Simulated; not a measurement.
# Run report: CH2BrF2 (charge −1), geometry relaxation

System: CH2BrF2, charge −1.
Method: RKS PBE0-D4/def2-SVPD.

The input holds or restrains some coordinates. Figures and captions count atoms from 1; the log counts them from 0 in places.

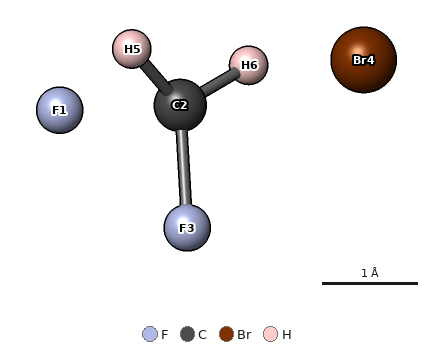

Fig. 1: The starting structure (ball-and-stick view, seen at a tilt; atoms are numbered from 1 in the order of the input). Bond lengths as drawn: C–F 1.31 Å and C–H 1.07 to 1.08 Å.

### Key numbers

| quantity | value |
| --- | --- |
| outcome | converged under the restraints of the input |
| total energy | −76523.6838 eV |
| mean-field energy | −76523.6068 eV |
| dispersion energy | −0.0770 eV |
| SCF solution under orbital rotations | stable |
| largest force (length of the vector) at the end, held atoms and coordinates included | 3.161 eV/Å |
| hardware | 4 threads of Oxide Virtual Turin-like, 27 GiB of memory available, shared host |
| wall time | 8 s (CPU time 27 s) |
| peak memory | 0.32 GiB |

### The input
```yaml
crystal:
  periodic: [false, false, false]
  atoms:
    - {symbol: F, position_ang: [-0.181300, -1.871000, 0.162800]}
    - {symbol: C, position_ang: [-0.021900, -0.202700, -0.001100]}
    - {symbol: F, position_ang: [-0.525500, -0.103000, -1.208300]}
    - {symbol: Br, position_ang: [0.341900, 2.305600, 0.145600]}
    - {symbol: H, position_ang: [1.050000, -0.178900, 0.077500]}
    - {symbol: H, position_ang: [-0.663200, 0.050000, 0.823600]}
basis:
  gaussian: {orbitals: def2-SVPD}
total_charge: -1
hamiltonian: {xc: pbe0, dispersion: d4}
relax: {f_tol: 0.04, max_steps: 150, escape_saddle: false, constraints: [{distance: [1, 3]}, {distance: [0, 1]}]}
```

Launch command:
```bash
dft run in.yaml --threads 4 --pin off --events-out ev --progress --plain --max-ram 9574MiB
```

### Log
```
Functional definition: PBE0
  name "PBE0"
  cite "Adamo & Barone, J. Chem. Phys. 110, 6158 (1999) doi:10.1063/1.478522"
  cite "Perdew, Burke & Ernzerhof, Phys. Rev. Lett. 77, 3865 (1996) doi:10.1103/PhysRevLett.77.3865"
  parent pbe
  parameter a = 0.25
  parameter kappa = 0.804
  parameter beta = 0.06672455060314922
  exchange = (1 - a)*pbe_x(kappa = kappa, mu = beta*pi^2/3) + a*exact_x
  correlation = pbe_c(beta = beta)
1266 factors; integrals over basis functions are off by at most 3.5e-4 eV
mean field evaluation 1: about -76521.9796 eV, gradient 2.6e1 eV
mean field evaluation 2: about -76521.0385 eV, gradient 3.4e1 eV
mean field evaluation 4: about -76523.5645 eV, gradient 1.6e0 eV
mean field evaluation 8: about -76523.5835 eV, gradient 6.6e-2 eV
mean field -76523.58349487 eV, -2812.1898238886 hartree, gradient 3.7e-5 eV, S^2 0.000000; 0 other end points of the search recorded, 0 dependent functions left out
the calculation of the forces begins
reference -76523.58352881 eV, -2812.1898251360 hartree; 31, 31 occupied and 92, 92 virtual orbitals, 1266 factors
relax step   1: F+E_penalty+E_count = -76523.66058710 eV  Δ(F+E_penalty+E_count) = +0.000e0 eV  max|allowed force component| = 3.526e-1 eV/Å  Δτ_max = 0.0000 Å  (26 SCF iters, accepted)
  distance C 1 - Br 3 held at 2.538787 Å   reaction = -1.5595e0 eV/Å
  distance F 0 - C 1 held at 1.683893 Å   reaction = +1.5891e0 eV/Å
these checks for a lower state are left out or cut short: starts, cluster_reference, orbital_swaps, neighbouring_geometries, increment
1266 factors; integrals over basis functions are off by at most 3.5e-4 eV
mean field evaluation 16: about -76523.5417 eV, gradient 1.2e1 eV
mean field -76523.60446706 eV, -2812.1905946025 hartree, gradient 8.7e-6 eV, S^2 0.000000; 0 other end points of the search recorded, 0 dependent functions left out
the calculation of the forces begins
reference -76523.60450098 eV, -2812.1905958488 hartree; 31, 31 occupied and 92, 92 virtual orbitals, 1266 factors
relax step   2: F+E_penalty+E_count = -76523.68142112 eV  Δ(F+E_penalty+E_count) = -2.083e-2 eV  max|allowed force component| = 1.936e-1 eV/Å  Δτ_max = 0.0748 Å  (30 SCF iters, accepted)
  distance C 1 - Br 3 held at 2.538787 Å   reaction = -1.5200e0 eV/Å
  distance F 0 - C 1 held at 1.683893 Å   reaction = +1.7100e0 eV/Å
these checks for a lower state are left out or cut short: starts, cluster_reference, orbital_swaps, neighbouring_geometries, increment
1266 factors; integrals over basis functions are off by at most 3.5e-4 eV
mean field -76523.60621342 eV, -2812.1906587801 hartree, gradient 2.2e-5 eV, S^2 0.000000; 0 other end points of the search recorded, 0 dependent functions left out
the calculation of the forces begins
reference -76523.60624735 eV, -2812.1906600268 hartree; 31, 31 occupied and 92, 92 virtual orbitals, 1266 factors
relax step   3: F+E_penalty+E_count = -76523.68321701 eV  Δ(F+E_penalty+E_count) = -1.796e-3 eV  max|allowed force component| = 1.182e-1 eV/Å  Δτ_max = 0.0180 Å  (30 SCF iters, accepted)
  distance C 1 - Br 3 held at 2.538787 Å   reaction = -1.5018e0 eV/Å
  distance F 0 - C 1 held at 1.683893 Å   reaction = +1.6751e0 eV/Å
these checks for a lower state are left out or cut short: starts, cluster_reference, orbital_swaps, neighbouring_geometries, increment
1266 factors; integrals over basis functions are off by at most 3.5e-4 eV
mean field evaluation 32: about -76523.6066 eV, gradient 1.2e-1 eV
mean field -76523.60662672 eV, -2812.1906739684 hartree, gradient 2.2e-5 eV, S^2 0.000000; 0 other end points of the search recorded, 0 dependent functions left out
the calculation of the forces begins
reference -76523.60666064 eV, -2812.1906752150 hartree; 31, 31 occupied and 92, 92 virtual orbitals, 1266 factors
relax step   4: F+E_penalty+E_count = -76523.68358153 eV  Δ(F+E_penalty+E_count) = -3.645e-4 eV  max|allowed force component| = 8.233e-2 eV/Å  Δτ_max = 0.0063 Å  (31 SCF iters, accepted)
  distance C 1 - Br 3 held at 2.538787 Å   reaction = -1.5291e0 eV/Å
  distance F 0 - C 1 held at 1.683893 Å   reaction = +1.6621e0 eV/Å
these checks for a lower state are left out or cut short: starts, cluster_reference, orbital_swaps, neighbouring_geometries, increment
1266 factors; integrals over basis functions are off by at most 3.5e-4 eV
mean field -76523.60675807 eV, -2812.1906787954 hartree, gradient 2.5e-5 eV, S^2 0.000000; 0 other end points of the search recorded, 0 dependent functions left out
the calculation of the forces begins
reference -76523.60679198 eV, -2812.1906800416 hartree; 31, 31 occupied and 92, 92 virtual orbitals, 1266 factors
relax step   5: F+E_penalty+E_count = -76523.68371668 eV  Δ(F+E_penalty+E_count) = -1.352e-4 eV  max|allowed force component| = 4.886e-3 eV/Å  Δτ_max = 0.0019 Å  (24 SCF iters, accepted)
  distance C 1 - Br 3 held at 2.538787 Å   reaction = -1.5215e0 eV/Å
  distance F 0 - C 1 held at 1.683893 Å   reaction = +1.6620e0 eV/Å
```

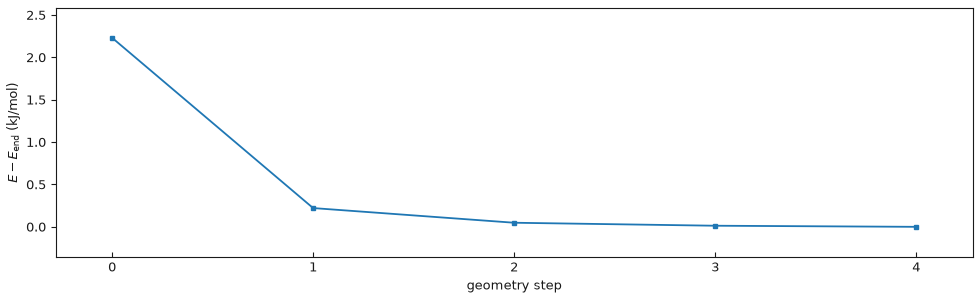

Fig. 2: Progress of the restrained relaxation, step by step (the first geometry is step 0 here and step 1 in the log).

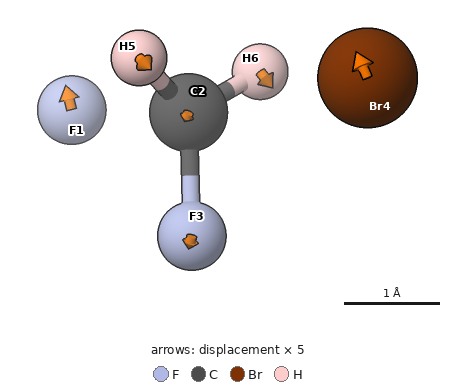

Fig. 3: The starting structure with the displacements as orange arrows, magnified 5 times (ball-and-stick view, seen at a tilt). The two geometries are laid on each other by the best rigid fit. Over 4 geometry steps the energy falls by 2.23 kJ/mol. The largest force component goes from 0.35 to 0.0049 eV/Å. Br4 moves most after the best rigid fit: 0.064 Å. By element the largest moves are Br 0.064 Å, F 0.056 Å, H 0.047 Å, C 0.025 Å. Distances before and after: C2–F3 1.312 → 1.320 Å, C2–H6 1.075 → 1.082 Å, C2–H5 1.075 → 1.082 Å. (Atoms are counted from 1 in the order of the input.)

```
1266 factors; integrals over basis functions are off by at most 3.5e-4 eV
mean field -76523.60675807 eV, -2812.1906787954 hartree, gradient 2.5e-5 eV, S^2 0.000000; 1 other end points of the search recorded, 0 dependent functions left out
the calculation of the forces begins
reference -76523.60679198 eV, -2812.1906800416 hartree; 31, 31 occupied and 92, 92 virtual orbitals, 1266 factors
Total energy: -76523.68375059 eV, -2812.1935082185 hartree
Atom 0 at    -0.150396    -1.881932     0.207647 Å, force     0.113954     1.643037    -0.221258 eV/Å
Atom 1 at    -0.035000    -0.217094    -0.017058 Å, force    -0.358061    -3.139090     0.099515 eV/Å
Atom 2 at    -0.544306    -0.116396    -1.231157 Å, force    -0.000967     0.000306    -0.003603 eV/Å
Atom 3 at     0.374334     2.279478     0.195109 Å, force     0.245518     1.497140     0.127404 eV/Å
Atom 4 at     1.042551    -0.142213     0.050918 Å, force    -0.004649     0.000029     0.000640 eV/Å
Atom 5 at    -0.687183     0.078157     0.794641 Å, force     0.004205    -0.001422    -0.002698 eV/Å
Dipole moment:    -0.023762    -0.039189    -0.043577 e Å
```

### Trajectory as extended XYZ (Å, eV, eV/Å), 5 frames, from step=1 to step=5
```
6
Properties=species:S:1:pos:R:3:forces:R:3 step=1 energy=-76523.66059
F    -0.1813   -1.8710    0.1628    0.2309   1.3650   0.0411
C    -0.0219   -0.2027   -0.0011   -0.4433  -3.3362  -0.0047
F    -0.5255   -0.1030   -1.2083   -0.1464   0.2584  -0.3526
Br    0.3419    2.3056    0.1456    0.2393   1.2999   0.1491
H     1.0500   -0.1789    0.0775    0.3051   0.1754   0.0014
H    -0.6632    0.0500    0.8236   -0.1857   0.2375   0.1657
6
Properties=species:S:1:pos:R:3:forces:R:3 step=2 energy=-76523.68142
F    -0.1511   -1.8851    0.2064    0.1276   1.6925  -0.2046
C    -0.0394   -0.2204   -0.0211   -0.1710  -3.1727   0.2783
F    -0.5448   -0.1270   -1.2325   -0.0874   0.0598  -0.1458
Br    0.3801    2.2736    0.2013    0.2432   1.5553   0.1199
H     1.0375   -0.1259    0.0522   -0.0335  -0.0938  -0.0322
H    -0.6823    0.0847    0.7938   -0.0789  -0.0411  -0.0156
6
Properties=species:S:1:pos:R:3:forces:R:3 step=3 energy=-76523.68322
F    -0.1546   -1.8834    0.2040    0.1189   1.6564  -0.2248
C    -0.0354   -0.2185   -0.0180   -0.2710  -3.1235   0.2158
F    -0.5415   -0.1130   -1.2304   -0.0458  -0.0141  -0.0650
Br    0.3695    2.2791    0.1902    0.2506   1.5091   0.1331
H     1.0424   -0.1429    0.0555   -0.0136  -0.0163  -0.0293
H    -0.6803    0.0786    0.7989   -0.0390  -0.0115  -0.0299
6
Properties=species:S:1:pos:R:3:forces:R:3 step=4 energy=-76523.68358
F    -0.1513   -1.8822    0.2060    0.1209   1.6526  -0.2106
C    -0.0345   -0.2171   -0.0163   -0.3990  -3.1469   0.0148
F    -0.5451   -0.1174   -1.2324    0.0389   0.0074   0.0823
Br    0.3740    2.2797    0.1945    0.2443   1.4921   0.1257
H     1.0426   -0.1415    0.0527    0.0059  -0.0039  -0.0112
H    -0.6858    0.0786    0.7956   -0.0111  -0.0013  -0.0010
6
Properties=species:S:1:pos:R:3:forces:R:3 step=5 energy=-76523.68372
F    -0.1504   -1.8819    0.2076    0.1140   1.6430  -0.2213
C    -0.0350   -0.2171   -0.0171   -0.3581  -3.1391   0.0995
F    -0.5443   -0.1164   -1.2312   -0.0010   0.0003  -0.0036
Br    0.3743    2.2795    0.1951    0.2455   1.4971   0.1274
H     1.0426   -0.1422    0.0509   -0.0046   0.0000   0.0006
H    -0.6872    0.0782    0.7946    0.0042  -0.0014  -0.0027
```
